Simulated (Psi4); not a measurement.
# HF/3-21G run of AsF3 (arsenic trifluoride)

What is the energy change on altering one bond length of AsF3 (arsenic trifluoride) at HF/3-21G? 

Program for the calculation: Psi4 1.11.

20 further runs of the same task are left out: 19 that didn't finish, 1 set aside as unsound or not needed.

**The experiment to reproduce.**

From NIST CCCBDB, for the gas: dipole moment 2.59 D.

The runs below are set against these values where they give the same quantity.

**1. The system as given**

AsF3: 4 atoms, total charge 0, spin state singlet. As SMILES, `F[As](F)F`. The shape is that of a PBE0-D4/def2-TZVP optimisation.

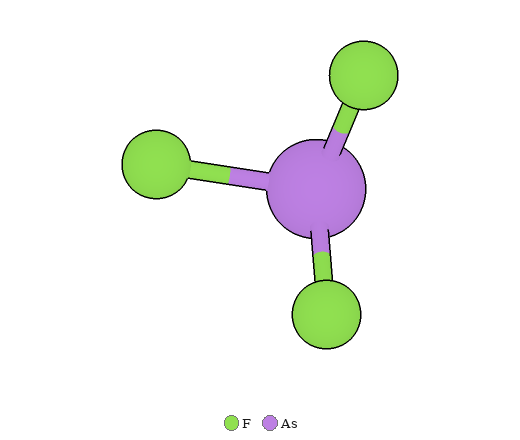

The structure, seen from a chosen angle (fluorine green, arsenic purple).

**2. Energy and forces at HF/3-21G**

Contents of job.dat:

```
memory 2200 MB

molecule {
  0 1
  F     -0.445870     0.395590     1.362650
  As    -0.461950    -0.457240    -0.125630
  F      1.203970    -0.865930    -0.112740
  F     -0.296160     0.927580    -1.124280
  units angstrom
  symmetry c1
}

set globals {
  basis         3-21G
  reference     rhf
  puream        true
  e_convergence 1e-09
  d_convergence 1e-08
  scf_type      pk
}

e_tot, wfn = gradient("scf", return_wfn=True)
```

Command:

```sh
$ psi4 job.dat job.out -n 1
```

job.out:

```text
[...]
  Running in c1 symmetry.
[...]
  Nuclear repulsion =  325.340009706749868
[...]
  Multiplicity = 1
[...]
  Nalpha       = 30
  Nbeta        = 30
[...]
    Number of basis functions: 49
[...]
   @RHF iter   1: -2520.11373620148515   -4.32016e+00   1.22349e-02 ADIIS/DIIS
[...]
   @RHF iter  10: -2520.22863435178942    0.00000e+00   5.59430e-09 DIIS
[...]
    Orbital Energies [Eh]
    ---------------------
    Doubly Occupied:
       1A   -429.665944     2A    -56.151567     3A    -49.896635
       4A    -49.896635     5A    -49.895917     6A    -26.155046
       7A    -26.153903     8A    -26.153898     9A     -8.138326
      10A     -5.961854    11A     -5.961854    12A     -5.956704
      13A     -2.194618    14A     -2.194618    15A     -2.186364
      16A     -2.186364    17A     -2.182325    18A     -1.608693
      19A     -1.561899    20A     -1.561892    21A     -0.856248
      22A     -0.694042    23A     -0.694040    24A     -0.684534
      25A     -0.641273    26A     -0.641270    27A     -0.616331
      28A     -0.614752    29A     -0.614748    30A     -0.469069
[...]
  @RHF Final Energy: -2520.22863435178942
   => Energetics <=
    Nuclear Repulsion Energy =            325.3400097067498677
    One-Electron Energy =               -4166.7545619931197507
    Two-Electron Energy =                1321.1859179345806297
    Total Energy =                      -2520.2286343517894238
[...]
 Multipole Moments:
 ------------------------------------------------------------------------------------
     Multipole            Electronic (a.u.)      Nuclear  (a.u.)        Total (a.u.)
 ------------------------------------------------------------------------------------
 L = 1.  Multiply by 2.5417464519 to convert [e a0] to [Debye]
 Dipole X            :         -2.1766932            1.2532689           -0.9234243
 Dipole Y            :         -2.1545359            1.2404974           -0.9140385
 Dipole Z            :         -0.5919919            0.3408356           -0.2511562
 Magnitude           :                                                    1.3233512
[...]
  -Total Gradient:
     Atom            X                  Y                   Z
    ------   -----------------  -----------------  -----------------
       1       -0.001689925273     0.009787694919     0.019861317599
       2       -0.019557812753    -0.019369475965    -0.005328300386
       3        0.020889956240    -0.007485499356    -0.000342004237
       4        0.000357781743     0.017067280373    -0.014191012996
[...]
```

Wall time 12 s (1 thread of Intel Xeon at 2.50GHz (Skylake/Cascade Lake), shared host); peak memory 0.2 GiB.

**3. The distorted shape**

Contents of calc.in:

```
memory 2.2 GB

molecule {
  0 1
  F     -0.443458     0.523517     1.585896
  As    -0.461950    -0.457240    -0.125630
  F      1.203970    -0.865930    -0.112740
  F     -0.296160     0.927580    -1.124280
  symmetry c1
  no_reorient
  no_com
}

set globals {
  basis 3-21G
  reference rhf
  puream true
  e_convergence 1e-09
  d_convergence 1e-08
  scf_type pk
}

result, w = gradient("scf", return_wfn=True)
```

Command:

```sh
$ psi4 -i calc.in -o calc.out -n 1
```

calc.out:

```text
[...]
  Running in c1 symmetry.
[...]
  Nuclear repulsion =  310.979711417408112
[...]
  Multiplicity = 1
[...]
  Nalpha       = 30
  Nbeta        = 30
[...]
    Number of basis functions: 49
[...]
   @RHF iter   1: -2520.07429921808671   -4.60732e+00   1.24406e-02 ADIIS/DIIS
[...]
   @RHF iter  11: -2520.19198756179685    0.00000e+00   4.20124e-09 DIIS
[...]
    Orbital Energies [Eh]
    ---------------------
    Doubly Occupied:
       1A   -429.676221     2A    -56.161594     3A    -49.906608
       4A    -49.906496     5A    -49.905852     6A    -26.169871
       7A    -26.169164     8A    -26.095804     9A     -8.148723
      10A     -5.972006    11A     -5.971290    12A     -5.967138
      13A     -2.203989    14A     -2.201881    15A     -2.197014
      16A     -2.195361    17A     -2.192669    18A     -1.607244
      19A     -1.574313    20A     -1.479321    21A     -0.854501
      22A     -0.691333    23A     -0.683284    24A     -0.682044
      25A     -0.644879    26A     -0.627408    27A     -0.595444
      28A     -0.567637    29A     -0.565089    30A     -0.473646
[...]
  @RHF Final Energy: -2520.19198756179685
   => Energetics <=
    Nuclear Repulsion Energy =            310.9797114174081116
    One-Electron Energy =               -4138.1677472227511316
    Two-Electron Energy =                1306.9960482435465110
    Total Energy =                      -2520.1919875617968501
[...]
 Multipole Moments:
 ------------------------------------------------------------------------------------
     Multipole            Electronic (a.u.)      Nuclear  (a.u.)        Total (a.u.)
 ------------------------------------------------------------------------------------
 L = 1.  Multiply by 2.5417464519 to convert [e a0] to [Debye]
 Dipole X            :         20.0093771          -20.9101635           -0.9007865
 Dipole Y            :         17.4458883          -18.5616780           -1.1157898
 Dipole Z            :          1.2584395           -1.9008868           -0.6424474
 Magnitude           :                                                    1.5713503
[...]
  -Total Gradient:
     Atom            X                  Y                   Z
    ------   -----------------  -----------------  -----------------
       1       -0.001342962867     0.050696038944     0.091879788249
       2       -0.024525053566    -0.062023708057    -0.073590500800
       3        0.025053287770    -0.008828151727    -0.000970620697
       4        0.000814728710     0.020155820814    -0.017318666773
[...]
```

Wall time 11 s (1 thread of Intel Xeon at 2.50GHz (Skylake/Cascade Lake), shared host); peak memory 0.2 GiB.

**4. Summary of results**

At HF/3-21G:

```
                                                          quantity           value
                                         first shape: total energy  -2520.22863 Eh
                                        first shape: dipole moment          3.36 D
                                          first shape: HOMO energy       -12.76 eV
                                          first shape: LUMO energy         3.43 eV
                                        first shape: HOMO–LUMO gap        16.19 eV
                             first shape: largest force on an atom      1.442 eV/Å
                                     distorted shape: total energy  -2520.19199 Eh
                                    distorted shape: dipole moment          3.99 D
                                      distorted shape: HOMO energy       -12.89 eV
                                      distorted shape: LUMO energy         2.30 eV
                                    distorted shape: HOMO–LUMO gap        15.19 eV
                         distorted shape: largest force on an atom      5.397 eV/Å
energy change with the F1–As2 bond stretched from 1.715 to 1.973 Å        0.997 eV
```

What this shows: With the F1–As2 bond stretched from 1.715 to 1.973 Å the energy rises by 1.00 eV (23.0 kcal/mol). The first shape isn't relaxed at this level, so the change isn't measured from a minimum. The largest force (first shape) is 1.44 eV/Å: the shape isn't a stationary point for this species at this level. The measured dipole moment is 2.59 D (NIST CCCBDB); the computed value is 0.77 D (30 %) too high.
